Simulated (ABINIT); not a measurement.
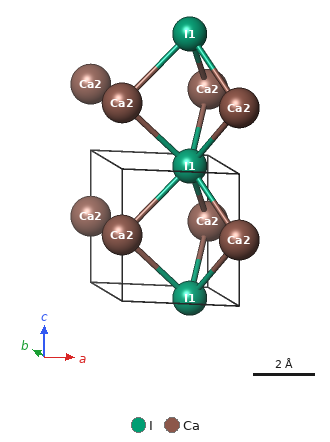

**Figure 1.** The input geometry (ball-and-stick view of the cell of the calculation, repeated 1 × 1 × 2, seen slightly off an axis; atoms are numbered from 1 in the order of the input). An atom can appear more than once, as a periodic image.

## CaI: optical-spectrum calculation (part 1 of 2)

System: CaI (2 atoms in the cell).
Method: Kohn-Sham DFT of a periodic cell, LDA, PseudoDojo NC SR LDA v0.4.1 standard, no spin polarisation (ABINIT 10.8.3).

The structure derives from a Materials Project entry. The geometry was changed: volume scaled by 0.92.

## What the program printed
```
.Version 10.8.3 of ABINIT
 DATASET    1 : space group P-6 m 2 (#187); Bravais hP (primitive hexag.)
================================================================================
 Values of the parameters that define the memory need for DATASET  1.
     intxc =       0    ionmov =       0      iscf =       7    lmnmax =       6
     lnmax =       6     mgfft =      48  mpssoang =       3    mqgrid =    3001
     natom =       2  nloc_mem =       1    nspden =       1   nspinor =       1
    nsppol =       1      nsym =      12    n1xccc =    2501    ntypat =       2
    occopt =       3   xclevel =       1
       mpw =        4385          nfft =       97200          nkpt =          40
================================================================================
================================================================================

 DATASET    2 : space group P-6 m 2 (#187); Bravais hP (primitive hexag.)
================================================================================
 Values of the parameters that define the memory need for DATASET  2.
     intxc =       0    ionmov =       0      iscf =      -3    lmnmax =       6
     lnmax =       6     mgfft =      48  mpssoang =       3    mqgrid =    3001
     natom =       2  nloc_mem =       1    nspden =       1   nspinor =       1
    nsppol =       1      nsym =      12    n1xccc =    2501    ntypat =       2
    occopt =       3   xclevel =       1
       mpw =        4385          nfft =       97200          nkpt =          40
================================================================================
================================================================================

 DATASET    3 : space group P-6 m 2 (#187); Bravais hP (primitive hexag.)
================================================================================
 Values of the parameters that define the memory need for DATASET  3.
     intxc =       0    ionmov =       0      iscf =       7    lmnmax =       6
     lnmax =       6     mgfft =      48  mpssoang =       3    mqgrid =    3001
     natom =       2  nloc_mem =       1    nspden =       1   nspinor =       1
    nsppol =       1      nsym =      12    n1xccc =    2501    ntypat =       2
    occopt =       3   xclevel =       1
       mpw =        4385          nfft =       97200          nkpt =          40
================================================================================
================================================================================

--------------------------------------------------------------------------------
------------- Echo of variables that govern the present computation ------------
--------------------------------------------------------------------------------
 -outvars: echo values of preprocessed input variables --------
            acell      1.0000000000E+00  1.0000000000E+00  1.0000000000E+00 Bohr
              amu      1.26904470E+02  4.00780000E+01
          chkprim           0
      chksymtnons           0
             ecut      3.60000000E+01 Hartree
           getden1          0
           getden2          1
           getden3          0
           getwfk1          0
           getwfk2          0
           getwfk3          2
             iscf1          7
             iscf2         -3
             iscf3          7
              ixc           7
           jdtset        1    2    3
         kptrlatt        8    0    0      0    8    0      0    0    8
          kptrlen      6.09724102E+01
            natom           2
            nband1         13
            nband2         24
            nband3         20
           nbdbuf1          0
           nbdbuf2          4
           nbdbuf3          0
           ndtset           3
            ngfft          45      45      48
             nkpt          40
            nstep1         80
            nstep2        120
            nstep3         80
             nsym          12
           ntypat           2
           occopt           3
        optdriver1          0
        optdriver2          0
        optdriver3          8
           prtden1          1
           prtden2          0
           prtden3          1
        prtebands           0
           prteig           0
           prtevk1          0
           prtevk2          0
           prtevk3          1
            prtwf1          0
            prtwf2          1
            prtwf3          1
            rprim      7.6215512812E+00  0.0000000000E+00  0.0000000000E+00
                      -3.8107756406E+00  6.6004570257E+00  0.0000000000E+00
                       0.0000000000E+00  0.0000000000E+00  8.4107726163E+00
           shiftk      0.00000000E+00  0.00000000E+00  5.00000000E-01
          spgroup         187
           tolsym      1.00000000E-06
           tolvrs1     1.00000000E-12
           tolvrs2     0.00000000E+00
           tolvrs3     0.00000000E+00
           tolwfr1     0.00000000E+00
           tolwfr2     1.00000000E-12
           tolwfr3     0.00000000E+00
           tsmear      1.83746611E-03 Hartree
            typat      1  2
         wfk_task1          0
         wfk_task2          0
         wfk_task3          7
           xangst      2.0165756237E+00  1.1642704790E+00  0.0000000000E+00
                       2.0165757904E-10 -1.1642705754E-10  2.2253945958E+00
            xcart      3.8107756410E+00  2.2001523417E+00  0.0000000000E+00
                       3.8107759559E-10 -2.2001525240E-10  4.2053863081E+00
             xred      6.6666666670E-01  3.3333333330E-01  0.0000000000E+00
                       3.3333336091E-11 -3.3333336091E-11  5.0000000000E-01
            znucl       53.00000   20.00000

================================================================================

 chkinp: Checking input parameters for consistency, jdtset=   1.

 chkinp: Checking input parameters for consistency, jdtset=   2.

 chkinp: Checking input parameters for consistency, jdtset=   3.

================================================================================
== DATASET  1 ==================================================================

--- !DatasetInfo
iteration_state: {dtset: 1, }
dimensions: {natom: 2, nkpt: 40, mband: 13, nsppol: 1, nspinor: 1, nspden: 1, mpw: 4385, }
cutoff_energies: {ecut:  36.0, pawecutdg:  -1.0, }
electrons: {nelect:   1.70000000E+01, charge:   0.00000000E+00, occopt:   3.00000000E+00, tsmear:   1.83746611E-03, }
meta: {optdriver: 0, ionmov: 0, optcell: 0, iscf: 7, paral_kgb: 0, }
...

 Exchange-correlation functional for the present dataset will be:
  LDA: Perdew-Wang 92 LSD fit to Ceperley-Alder data - ixc=7
  J.P.Perdew and Y.Wang, PRB 45, 13244 (1992)

 Real(R)+Recip(G) space primitive vectors, cartesian coordinates (Bohr,Bohr^-1):
 R(1)=  7.6215513  0.0000000  0.0000000  G(1)=  0.1312069  0.0757523  0.0000000
 R(2)= -3.8107756  6.6004570  0.0000000  G(2)=  0.0000000  0.1515047  0.0000000
 R(3)=  0.0000000  0.0000000  8.4107726  G(3)=  0.0000000  0.0000000  0.1188951
 Unit cell volume ucvol=  4.2310999E+02 bohr^3
 Angles (23,13,12)=  9.00000000E+01  9.00000000E+01  1.20000000E+02 degrees

 getcut: wavevector=  0.0000  0.0000  0.0000  ngfft=  45  45  48
         ecut(hartree)=     36.000   => boxcut(ratio)=   2.11295

--- Pseudopotential description ------------------------------------------------
- pspini: atom type   1  psp file is ./I.upf
  53.00000   7.00000  180309                  znucl, zion, pspdat
12 -1012 2 -1 1182                            pspcod,pspxc,lmax,lloc,mmax
     nproj     2     2     2

- pspini: atom type   2  psp file is ./Ca.upf
  20.00000  10.00000  180309                  znucl, zion, pspdat
12 -1012 2 -1 1724                            pspcod,pspxc,lmax,lloc,mmax
     nproj     2     2     2

   5.04921173E+02                                ecore*ucvol(ha*bohr**3)
--------------------------------------------------------------------------------

================================================================================

--- !BeginCycle
iteration_state: {dtset: 1, }
solver: {iscf: 7, nstep: 80, nline: 4, wfoptalg: 0, }
tolerances: {tolvrs: 1.00E-12, }
...

     iter   Etot(hartree)      deltaE(h)  residm     vres2
 ETOT  1  -51.733748552035    -5.173E+01 7.291E-02 2.273E+01
 ETOT  2  -51.769944243093    -3.620E-02 1.441E-02 6.797E+00
 ETOT  3  -51.770333184891    -3.889E-04 4.724E-03 6.312E-01
 ETOT  4  -51.770399359010    -6.617E-05 3.708E-03 2.107E-02
 ETOT  5  -51.770401464986    -2.106E-06 9.229E-04 1.749E-03
 ETOT  6  -51.770401761763    -2.968E-07 2.043E-03 9.410E-04
 ETOT  7  -51.770401874881    -1.131E-07 4.314E-04 3.191E-07
 ETOT  8  -51.770401880893    -6.012E-09 1.035E-03 2.839E-06
 ETOT  9  -51.770401882219    -1.326E-09 2.755E-04 3.757E-08
 ETOT 10  -51.770401882396    -1.761E-10 5.230E-04 8.332E-09
 ETOT 11  -51.770401882428    -3.276E-11 2.330E-04 3.714E-09
 ETOT 12  -51.770401882433    -4.739E-12 3.353E-04 1.007E-11
 ETOT 13  -51.770401882435    -1.677E-12 2.633E-04 5.712E-11
 ETOT 14  -51.770401882435    -4.405E-13 4.185E-04 1.702E-11
 ETOT 15  -51.770401882434     1.187E-12 2.964E-04 5.999E-14

 At SCF step   15       vres2   =  6.00E-14 < tolvrs=  1.00E-12 =>converged.

 Cartesian components of stress tensor (hartree/bohr^3)
  sigma(1 1)=  4.22127445E-05  sigma(3 2)=  0.00000000E+00
  sigma(2 2)=  4.22127445E-05  sigma(3 1)=  0.00000000E+00
  sigma(3 3)=  5.53183733E-05  sigma(2 1)=  0.00000000E+00

--- !ResultsGS
iteration_state: {dtset: 1, }
comment   : Summary of ground state results
lattice_vectors:
- [  7.6215513,   0.0000000,   0.0000000, ]
- [ -3.8107756,   6.6004570,   0.0000000, ]
- [  0.0000000,   0.0000000,   8.4107726, ]
lattice_lengths: [   7.62155,    7.62155,    8.41077, ]
lattice_angles: [ 90.000,  90.000, 120.000, ] # degrees, (23, 13, 12)
lattice_volume:   4.2310999E+02
convergence: {deltae:  1.187E-12, res2:  5.999E-14, residm:  2.964E-04, diffor: null, }
etotal    :  -5.17704019E+01
entropy   :   0.00000000E+00
fermie    :   2.32821670E-01
cartesian_stress_tensor: # hartree/bohr^3
- [  4.22127445E-05,   0.00000000E+00,   0.00000000E+00, ]
- [  0.00000000E+00,   4.22127445E-05,   0.00000000E+00, ]
- [  0.00000000E+00,   0.00000000E+00,   5.53183733E-05, ]
pressure_GPa:  -1.3705E+00
xred      :
- [  6.6667E-01,   3.3333E-01,   0.0000E+00,  I]
- [  3.3333E-11,  -3.3333E-11,   5.0000E-01, Ca]
cartesian_forces: # hartree/bohr
- [ -7.23545275E-26,   4.19370852E-26,  -0.00000000E+00, ]
- [  7.23545275E-26,  -4.19370852E-26,  -0.00000000E+00, ]
force_length_stats: {min:   8.36295209E-26, max:   8.36295209E-26, mean:   8.36295209E-26, }
...

 Integrated electronic density in atomic spheres:
 ------------------------------------------------
 Atom  Sphere_radius  Integrated_density
    1        2.00000          2.91584199
    2        2.00000          7.62084362
================================================================================

 ----iterations are completed or convergence reached----

 Mean square residual over all n,k,spin=   30.270E-07; max=  29.643E-05
 reduced coordinates (array xred) for    2 atoms
       0.666666666700      0.333333333300      0.000000000000
       0.000000000033     -0.000000000033      0.500000000000
 rms dE/dt=  6.3676E-25; max dE/dt=  1.1029E-24; dE/dt below (all hartree)
    1       0.000000000000     -0.000000000000      0.000000000000
    2      -0.000000000000      0.000000000000      0.000000000000

 cartesian coordinates (angstrom) at end:
    1      2.01657562370166     1.16427047895024     0.00000000000000
    2      0.00000000020166    -0.00000000011643     2.22539459580000

 cartesian forces (hartree/bohr) at end:
    1     -0.00000000000000     0.00000000000000    -0.00000000000000
    2      0.00000000000000    -0.00000000000000    -0.00000000000000
 frms,max,avg= 4.8283526E-26 7.2354527E-26   0.000E+00  0.000E+00  0.000E+00 h/b
```

Cost: the ABINIT run behind this (2 atoms in its input) took 4.3 min (wall time) on one thread of Intel Xeon Platinum 8124M (Skylake/Cascade Lake). The host was shared with other jobs, which can slow a run.
